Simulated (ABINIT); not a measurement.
# PbSe (Clausthalite): a self-consistent loop beyond G0W0, cycle by cycle

Wanted: G0W0 and self-consistent gaps of PbSe (Clausthalite), with the cost of the cycles.

Calculated with ABINIT 10.8.3; LDA and many-body steps on it, plane waves.

**1. The structure**

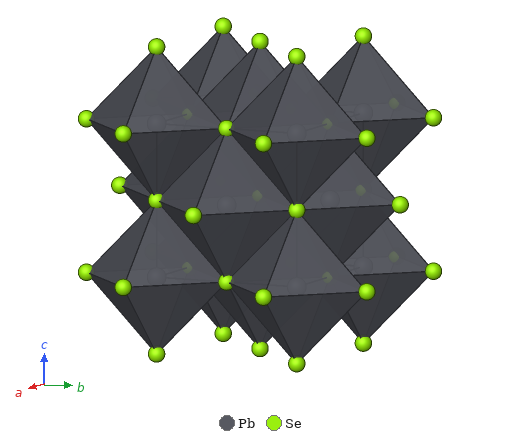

Start, viewed from a free direction; lead dark grey, selenium green. This picture shows the conventional cell, with its axes. Some periodic images of atoms are drawn too.

The cell and positions come from the Crystallography Open Database and are kept as given unless a step says otherwise. Spin-orbit coupling is left out unless a step names it.

**2. Empty states on the mesh, 4×4×4 mesh, 50 bands**

This step: ABINIT 10.8.3; DFT, LDA, plane waves, norm-conserving pseudopotentials.

The sums over transitions need many empty states on a uniform mesh; this step solves for them.

run.abi

```
acell 3*1.0 Angstrom
rprim 
  -0.000000000000 3.060650000000 3.060650000000
  3.060650000000 -0.000000000000 3.060650000000
  3.060650000000 3.060650000000 -0.000000000000
ntypat 2
znucl 82 34
natom 2
typat 1 2
xred 
  0.000000000000 0.000000000000 0.000000000000
  0.500000000000 0.500000000000 0.500000000000
pp_dirpath "pseudos"
pseudos "Pb.upf, Se.upf"
ecut 48
ngkpt 4 4 4
nshiftk 1
shiftk 0 0 0
kptopt 1
chksymbreak 0
iscf -2
irdden 1
istwfk *1
nband 50
nbdbuf 4
tolwfr 1e-09
nstep 60
prtvol 0
indata_prefix "in"
outdata_prefix "out"
tmpdata_prefix "tmp"
```

Launch:

```console
OMP_NUM_THREADS=1 mpirun -n 8 abinit run.abi > log
```

Numbers of over 12 decimals in the logs are rounded to 6 here.

The log of the run:

```text
.Version 10.8.3 of ABINIT. v10.8.2 released Aug 2026.

 Symmetries : space group Fm -3 m (#225); Bravais cF (face-center cubic)
[... echo of the input left out ...]
== DATASET  1 ==================================================================
-   mpi_nproc: 8, omp_nthreads: 1 (-1 if OMP is not activated)

--- !DatasetInfo
iteration_state: {dtset: 1, }
dimensions: {natom: 2, nkpt: 8, mband: 50, nsppol: 1, nspinor: 1, nspden: 1, mpw: 6183, }
cutoff_energies: {ecut:  48.0, pawecutdg:  -1.0, }
[...]
0.58291    0.97404    0.97404    0.97404    1.01048    1.01048    1.01048    1.09364
   1.09364    1.09364    1.13518    1.13518    1.24779    1.28735    1.28735    1.28735
   1.29911    1.39567
 prteigrs : prtvol=0 or 1, do not print more k-points.

== END DATASET(S) ==============================================================
================================================================================

 -outvars: echo values of variables after computation  --------
            nband          50
             nkpt           8
          spgroup         225
 [... the other variables as echoed above ...]

 Calculation completed.
```

The job ended after 23 s (8 MPI ranks of Arm Neoverse N1, shared host; peak memory 0.61 GiB).

This step gave:

```
gap                                                           : 0.1888 eV
k of the valence top                                          : 0.5, 0, 0
k of the conduction bottom                                    : 0.5, 0, 0
least direct gap                                              : 0.1888 eV
k points computed                                             : 8
lowest point of the top converged band, above the valence top : 23.34 eV
```

On this mesh the gap is 0.189 eV.

The density comes from a self-consistent run that is not shown.

**3. Screening, 4×4×4 mesh, 46 bands, screening to 87.1 eV**

The RPA dielectric matrix is built and inverted for each q.

This step: RPA screening on LDA, plane waves, norm-conserving pseudopotentials.

Edit run.abi of step 2 so:

```diff
@@ -20,10 +20,11 @@
 chksymbreak 0
-iscf -2
-irdden 1
 istwfk *1
-nband 50
-nbdbuf 4
-tolwfr 1e-09
-nstep 60
-prtvol 0
+occopt 1
+irdwfk 1
+optdriver 3
+nband 46
+ecuteps 3.2
+inclvkb 2
+awtr 1
+symchi 1
 indata_prefix "in"
```

The log of the run:

```text
.Version 10.8.3 of ABINIT. v10.8.2 released Aug 2026.

 Symmetries : space group Fm -3 m (#225); Bravais cF (face-center cubic)
[... echo of the input left out ...]
== DATASET  1 ==================================================================
-   mpi_nproc: 8, omp_nthreads: 1 (-1 if OMP is not activated)

--- !DatasetInfo
iteration_state: {dtset: 1, }
dimensions: {natom: 2, nkpt: 8, mband: 46, nsppol: 1, nspinor: 1, nspden: 1, mpw: 6183, }
cutoff_energies: {ecut:  48.0, pawecutdg:  -1.0, }
electrons: {nelect:   4.60000000E+01, charge:   0.00000000E+00, occopt:   1.00000000E+00, tsmear:   1.00000000E-02, }

 SCREENING: Calculation of the susceptibility and dielectric matrices

 Based on a program developped by R.W. Godby, V. Olevano, G. Onida, and L. Reining.
 Incorporated in ABINIT by V. Olevano, G.-M. Rignanese, and M. Torrent.
.Using double precision arithmetic ; gwpc =  8

[... cell and pseudopotentials left out ...]
--------------------------------------------------------------------------------

 ==== K-mesh for the wavefunctions ====
 Number of points in the irreducible wedge :     8
[... list of points left out ...]
 Together with 48 symmetry operations and time-reversal symmetry
 yields    64 points in the full Brillouin Zone.

 ==== Q-mesh for the screening function ====
 Number of points in the irreducible wedge :     8
[... list of points left out ...]
 Together with 48 symmetry operations and time-reversal symmetry
 yields    64 points in the full Brillouin Zone.

 setmesh: FFT mesh size selected  =    32x   32x   32
          total number of points  =        32768

 vcoul_init : cutoff-mode = AUXILIARY_FUNCTION
 q-points for optical limit:   1
     1)      0.000010    0.000020    0.000030

- screening: taking advantage of time-reversal symmetry
- Maximum band index for partially occupied states nbvw = 23
- Remaining bands to be divided among processors   nbcw = 23
- Number of bands treated by each node ~2

 Number of electrons calculated from density =   46.0000; Expected =   46.0000
 average of density, n =  0.118875
 r_s =    1.2617
 omega_plasma =   33.2584 [eV]

 calculating chi0 at frequencies [eV] :
  1    0.000000E+00    0.000000E+00
  2    0.000000E+00    3.325835E+01

--------------------------------------------------------------------------------
  q-point number  1        q = ( 0.000000, 0.000000, 0.000000) [r.l.u.]
--------------------------------------------------------------------------------
[... chi0 elements left out ...]
 For q-point:  0.000010 0.000020 0.000030
  dielectric constant = 325.2758
  dielectric constant without local fields = 374.2377

  Average fulfillment of the sum rule on Im[epsilon] for q-point    1 :     21.06  [%]
[... wings left out ...]
  q-point number  2        q = ( 0.250000, 0.000000, 0.000000) [r.l.u.]
--------------------------------------------------------------------------------
[... chi0 elements left out ...]
  Average fulfillment of the sum rule on Im[epsilon] for q-point    2 :     33.48  [%]

 [... 6 further q-points ...]
```

Wall time 23 s (8 MPI ranks); peak memory 1.8 GiB.

This step gave:

```yaml
eps_infinity_with_local_fields_on_this_mesh_along_the_program_s_q_direction: 325.3
the_same_without_local_fields: 374.2
plasma_frequency: 33.26 eV
plane_waves_in_the_screening_matrix: 113
```

Local fields lower ε∞ by 13 %. The value itself is an artefact of the mesh, where one narrow direct gap carries too much weight.

**4. G0W0**

The self-energy is evaluated for the states that the input lists, and the levels follow from it, in one-shot runs by the linearised quasiparticle equation.

This step: G0W0 on LDA, plane waves, norm-conserving pseudopotentials.

Edit run.abi of step 3 so:

```diff
@@ -23,8 +23,17 @@
 irdwfk 1
-optdriver 3
+optdriver 4
 nband 46
+gwcalctyp 0
+ecutsigx 48
+symsigma 1
+nkptgw 2
+kptgw 
+  0.5000000000 0.0000000000 0.0000000000
+  0.0000000000 0.0000000000 0.0000000000
+bdgw 
+  21 26
+  21 26
 ecuteps 3.2
-inclvkb 2
-awtr 1
-symchi 1
+irdscr 1
+ppmodel 1
 indata_prefix "in"
```

The log of the run:

```text
.Version 10.8.3 of ABINIT. v10.8.2 released Aug 2026.

 Symmetries : space group Fm -3 m (#225); Bravais cF (face-center cubic)
[... echo of the input left out ...]
== DATASET  1 ==================================================================
-   mpi_nproc: 8, omp_nthreads: 1 (-1 if OMP is not activated)

--- !DatasetInfo
iteration_state: {dtset: 1, }
dimensions: {natom: 2, nkpt: 8, mband: 46, nsppol: 1, nspinor: 1, nspden: 1, mpw: 6183, }
cutoff_energies: {ecut:  48.0, pawecutdg:  -1.0, }
electrons: {nelect:   4.60000000E+01, charge:   0.00000000E+00, occopt:   1.00000000E+00, tsmear:   1.00000000E-02, }

 SIGMA: Calculation of the GW corrections

 Based on a program developped by R.W. Godby, V. Olevano, G. Onida, and L. Reining.
 Incorporated in ABINIT by V. Olevano, G.-M. Rignanese, and M. Torrent.
.Using double precision arithmetic ; gwpc =  8

[... cell and pseudopotentials left out ...]
--------------------------------------------------------------------------------

 ==== K-mesh for the wavefunctions ====
 Number of points in the irreducible wedge :     8
[... list of points left out ...]
 Together with 48 symmetry operations and time-reversal symmetry
 yields    64 points in the full Brillouin Zone.

 ==== Q-mesh for screening function ====
 Number of points in the irreducible wedge :     8
[... list of points left out ...]
 Together with 48 symmetry operations and time-reversal symmetry
 yields    64 points in the full Brillouin Zone.

 vcoul_init : cutoff-mode = AUXILIARY_FUNCTION
 q-points for optical limit:   1
     1)      0.000010    0.000020    0.000030
 setmesh: FFT mesh size selected  =    54x   54x   54
          total number of points  =       157464

 Number of electrons calculated from density =   46.0000; Expected =   46.0000
 average of density, n =  0.118875
 r_s =    1.2617
 omega_plasma =   33.2584 [eV]

 === KS Band Gaps ===
  >>>> For spin  1
   Minimum direct gap =   0.1890 [eV], located at k-point      :   0.5000  0.0000  0.0000
   Fundamental gap    =   0.1890 [eV], Top of valence bands at :   0.5000  0.0000  0.0000
                                       Bottom of conduction at :   0.5000  0.0000  0.0000
 SIGMA fundamental parameters:
 PLASMON POLE MODEL  1
 number of plane-waves for SigmaX                 6183
 number of plane-waves for SigmaC and W            113
 number of plane-waves for wavefunctions          6183
 number of bands                                    46
 number of independent spin polarizations            1
 number of spinorial components                      1
 number of k-points in IBZ                           8
 number of q-points in IBZ                           8
 number of symmetry operations                      48
 number of k-points in BZ                           64
 number of q-points in BZ                           64
 number of frequencies for dSigma/dE                 9
 frequency step for dSigma/dE [eV]                0.25
 number of omega for Sigma on real axis              0
 max omega for Sigma on real axis  [eV]           0.00
 zcut for avoiding poles [eV]                     0.10

 EPSILON^-1 parameters (SCR file):
 dimension of the eps^-1 matrix on file            113
 dimension of the eps^-1 matrix used               113
 number of plane-waves for wavefunctions          6183
 number of bands                                    46
 number of q-points in IBZ                           8
 number of frequencies                               2
 number of real frequencies                          1
 number of imag frequencies                          1

 matrix elements of self-energy operator (all in [eV])

 Perturbative Calculation

--- !SelfEnergy_ee
iteration_state: {dtset: 1, }
kpoint     : [   0.500,    0.000,    0.000, ]
spin       : 1
KS_gap     :    0.189
QP_gap     :    0.035
Delta_QP_KS:   -0.153
data: !SigmaeeData |
     Band     E0 <VxcDFT>   SigX SigC(E0)      Z dSigC/dE  Sig(E)    E-E0       E
       21   5.376 -14.269 -16.249   2.676   0.785  -0.275 -13.723   0.546   5.922
       22   5.376 -14.269 -16.249   2.676   0.785  -0.275 -13.723   0.546   5.922
       23   6.785 -14.823 -15.479   1.721   0.799  -0.252 -13.972   0.850   7.635
       24   6.974 -10.941  -7.342  -2.740   0.812  -0.232 -10.244   0.697   7.671
       25   8.423 -11.305  -7.392  -2.855   0.811  -0.233 -10.447   0.859   9.282
       26   8.423 -11.305  -7.392  -2.855   0.811  -0.233 -10.447   0.859   9.282

--- !SelfEnergy_ee
iteration_state: {dtset: 1, }
kpoint     : [   0.000,    0.000,    0.000, ]
spin       : 1
KS_gap     :    6.457
QP_gap     :    7.106
Delta_QP_KS:    0.650
data: !SigmaeeData |
     Band     E0 <VxcDFT>   SigX SigC(E0)      Z dSigC/dE  Sig(E)    E-E0       E
[...]
24  11.406 -12.562  -7.309  -3.763   0.792  -0.262 -11.381   1.181  12.587
       25  11.406 -12.562  -7.309  -3.763   0.792  -0.262 -11.381   1.181  12.587
       26  11.406 -12.562  -7.309  -3.763   0.792  -0.262 -11.381   1.181  12.587

== END DATASET(S) ==============================================================
================================================================================

 -outvars: echo values of variables after computation  --------
           etotal      0.0000000000E+00
            nband          46
             nkpt           8
          spgroup         225
 [... the other variables as echoed above ...]

 Calculation completed.
```

Run time: 9.1 s. Hardware: 8 MPI ranks; peak memory 2.1 GiB; 72 s of CPU time.

Numbers from this step:

* G0W0 gap on the points computed: 0.03600 eV
* starting gap on the mesh: 0.1888 eV
* k of the valence top: 0.5, 0, 0
* k of the conduction bottom: 0.5, 0, 0
* Z at the valence top: 0.799
* Z at the conduction bottom: 0.812
* least direct G0W0 gap on the computed points: 0.03600 eV

The gap on the mesh goes from 0.19 eV to 0.04 eV, a correction of −0.15 eV.

**5. QSGW, cycle 1**

This step: QSGW on LDA, plane waves, norm-conserving pseudopotentials.

Edit run.abi of step 4 so:

```diff
@@ -25,12 +25,24 @@
 nband 46
-gwcalctyp 0
+gwcalctyp 28
 ecutsigx 48
-symsigma 1
-nkptgw 2
+symsigma 0
+nkptgw 8
 kptgw 
+  0.0000000000 0.0000000000 0.0000000000
+  0.2500000000 0.0000000000 0.0000000000
   0.5000000000 0.0000000000 0.0000000000
-  0.0000000000 0.0000000000 0.0000000000
+  0.2500000000 0.2500000000 0.0000000000
+  0.5000000000 0.2500000000 0.0000000000
+  -0.2500000000 0.2500000000 0.0000000000
+  0.5000000000 0.5000000000 0.0000000000
+  -0.2500000000 0.5000000000 0.2500000000
 bdgw 
-  21 26
-  21 26
+  20 36
+  20 36
+  20 36
+  20 36
+  20 36
+  20 36
+  20 36
+  20 36
 ecuteps 3.2
@@ -38,2 +50,3 @@
 ppmodel 1
+rhoqpmix 0.3
 indata_prefix "in"
```

The log of the run:

```text
.Version 10.8.3 of ABINIT. v10.8.2 released Aug 2026.

 Symmetries : space group Fm -3 m (#225); Bravais cF (face-center cubic)
[... echo of the input left out ...]
== DATASET  1 ==================================================================
-   mpi_nproc: 8, omp_nthreads: 1 (-1 if OMP is not activated)

--- !DatasetInfo
iteration_state: {dtset: 1, }
dimensions: {natom: 2, nkpt: 8, mband: 46, nsppol: 1, nspinor: 1, nspden: 1, mpw: 6183, }
cutoff_energies: {ecut:  48.0, pawecutdg:  -1.0, }
electrons: {nelect:   4.60000000E+01, charge:   0.00000000E+00, occopt:   1.00000000E+00, tsmear:   1.00000000E-02, }

 SIGMA: Calculation of the GW corrections

 Based on a program developped by R.W. Godby, V. Olevano, G. Onida, and L. Reining.
 Incorporated in ABINIT by V. Olevano, G.-M. Rignanese, and M. Torrent.
.Using double precision arithmetic ; gwpc =  8

[... cell and pseudopotentials left out ...]
--------------------------------------------------------------------------------

 ==== K-mesh for the wavefunctions ====
 Number of points in the irreducible wedge :     8
[... list of points left out ...]
 Together with 48 symmetry operations and time-reversal symmetry
 yields    64 points in the full Brillouin Zone.

 ==== Q-mesh for screening function ====
 Number of points in the irreducible wedge :     8
[... list of points left out ...]
 Together with 48 symmetry operations and time-reversal symmetry
 yields    64 points in the full Brillouin Zone.

 vcoul_init : cutoff-mode = AUXILIARY_FUNCTION
 q-points for optical limit:   1
     1)      0.000010    0.000020    0.000030
 setmesh: FFT mesh size selected  =    54x   54x   54
          total number of points  =       157464

 Number of electrons calculated from density =   46.0000; Expected =   46.0000
[...]
spin       : 1
KS_gap     :    6.878
QP_gap     :    7.011
Delta_QP_KS:    0.134
data: !SigmaeeData |
     Band     E_DFT   <VxcDFT>   E(N-1)  <Hhartree>   SigX  SigC[E(N-1)]    Z     dSigC/dE  Sig[E(N)]  DeltaE  E(N)_pert E(N)_diago
[...]
--- !SelfEnergy_ee
iteration_state: {dtset: 1, }
kpoint     : [  -0.250,    0.500,    0.250, ]
spin       : 1
KS_gap     :    2.561
QP_gap     :    2.801
Delta_QP_KS:    0.240
data: !SigmaeeData |
     Band     E_DFT   <VxcDFT>   E(N-1)  <Hhartree>   SigX  SigC[E(N-1)]    Z     dSigC/dE  Sig[E(N)]  DeltaE  E(N)_pert E(N)_diago
[...]
35    23.237    -9.942    23.237    33.180    -3.547    -5.638     1.000     0.000    -9.185     0.757    23.994    24.308
       36    24.216   -12.644    24.216    36.859    -5.332    -5.394     1.000     0.000   -10.726     1.917    26.133    26.140

 New Fermi energy :        2.873557E-01 Ha ,    7.819346E+00 eV

 === QP Band Gaps ===
  >>>> For spin  1
   Minimum direct gap =   0.0168 [eV], located at k-point      :   0.5000  0.0000  0.0000
   Fundamental gap    =   0.0168 [eV], Top of valence bands at :   0.5000  0.0000  0.0000
                                       Bottom of conduction at :   0.5000  0.0000  0.0000

 writing QP data on file : out_QPS

 Convergence of QP corrections
 >>>>> For spin  1 <<<<<
.  kptgw no:  1; Maximum DeltaE = (   0.000   0.000) for band index: 15
.  kptgw no:  2; Maximum DeltaE = (   0.875  -0.003) for band index: 12
.  kptgw no:  3; Maximum DeltaE = (   1.493   0.002) for band index: 15
[...]
.  kptgw no:  7; Maximum DeltaE = (   1.298   0.006) for band index: 15
.  kptgw no:  8; Maximum DeltaE = (   1.963   0.026) for band index: 17

== END DATASET(S) ==============================================================
================================================================================

 -outvars: echo values of variables after computation  --------
           etotal      0.0000000000E+00
            nband          46
             nkpt           8
          spgroup         225
 [... the other variables as echoed above ...]

 Calculation completed.
```

It took 4.7 min on 8 MPI ranks; peak memory 4.9 GiB.

This step gave:

```yaml
quasiparticle_gap_on_the_mesh: 0.01700 eV
gap_of_the_density_functional_on_the_mesh: 0.1888 eV
k_of_the_valence_top: 0.5, 0, 0
k_of_the_conduction_bottom: 0.5, 0, 0
z_at_the_valence_top: 1
z_at_the_conduction_bottom: 1
least_direct_quasiparticle_gap_on_the_computed_points: 0.01700 eV
```

Against G0W0 in ABINIT (4×4×4 mesh, 46 bands, screening to 87.1 eV, Godby-Needs plasmon pole), the gap moves by −0.019 eV.

(Continued in part 2 of 3.)

[Paths, hosts, dates, memory and timing lines, banners, echoed tables and standing remarks are left out of the program output.]

[Logs are printed without paths, hosts, clocks, repeated set-up lines and the standing remarks that a program may print on its own settings, such as how far it seeks lower states.]

[Runs of the session that timed out or met a known fault of the program may be left out.]

[Hosts, paths, dates, database ids (printed as entryN), source tags and the programs' standing remarks are cut or masked in the printed files.]

[G0W0 gaps are taken among the corrected bands and points alone; a level outside them can change the order at an edge.]

[Where the unnamed code stands beside ABINIT at settings called matched, ABINIT's density can come from a denser mesh and the files from another edition; pairs whose starting gaps differed by over 0.03 eV were left out, so agreement reads better than it is.]
